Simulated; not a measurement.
# EPR of an interstitial H atom in MgS, from first principles

Density-functional theory (PBE) gave the hyperfine couplings of this centre in MgS (spin 1/2), and a spin Hamiltonian with them the powder spectrum at 9.7 GHz, with a chosen line width of 0.3 mT. Nothing here is fitted to an experiment.

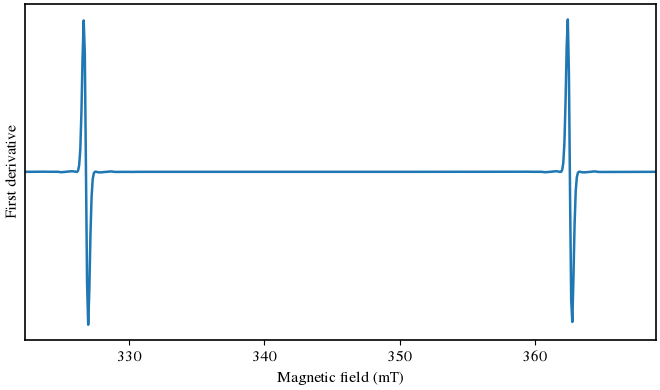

```
nucleus  number  distance (Å)  abundance (%)  A_iso (MHz)  principal values (MHz)
     ¹H       1          0.00          99.99       1002.0  1001.7, 1002.2, 1002.2
    ³³S       1          2.31           0.76         45.7        37.1, 37.1, 62.8
    ³³S       3          2.31           0.76         43.9        35.6, 35.6, 60.3
   ²⁵Mg       1          2.25             10         −2.0        −2.4, −1.8, −1.8
   ²⁵Mg       3          2.23             10         −1.6        −2.1, −1.4, −1.4
```

The strongest coupling in the table to an abundant isotope is that of the ¹H nucleus: 1002 MHz or 35.7 mT. By itself it splits the signal into 2 lines. Without any nuclei the signal would lie at 345.6 mT (g = 2.0052). The g shifts come from orbital moments inside spheres around the atoms. The cell has 17 atoms, which puts neighbouring centres 7.4 Å apart. That is far more crowded than in a dilute crystal. Atoms that lie as near to a neighbouring centre as to this one are left out.

Values given without a source come from calculations.

Measured cost of this study's runs, whether or not they are used above (Mg8HS8, 17 atoms, k-mesh 2×2×2), on shared hosts:

| program | run | level | cutoff | hardware | wall time |
| --- | --- | --- | --- | --- | --- |
| unnamed code | relaxation of atoms | PBE, spin-polarised | 420 eV | 4 threads of Arm Neoverse V2 | 8.7 s |
| unnamed code | SCF | PBE, spin-polarised | 420 eV | 4 threads of Arm Neoverse V2 | 4.5 s |
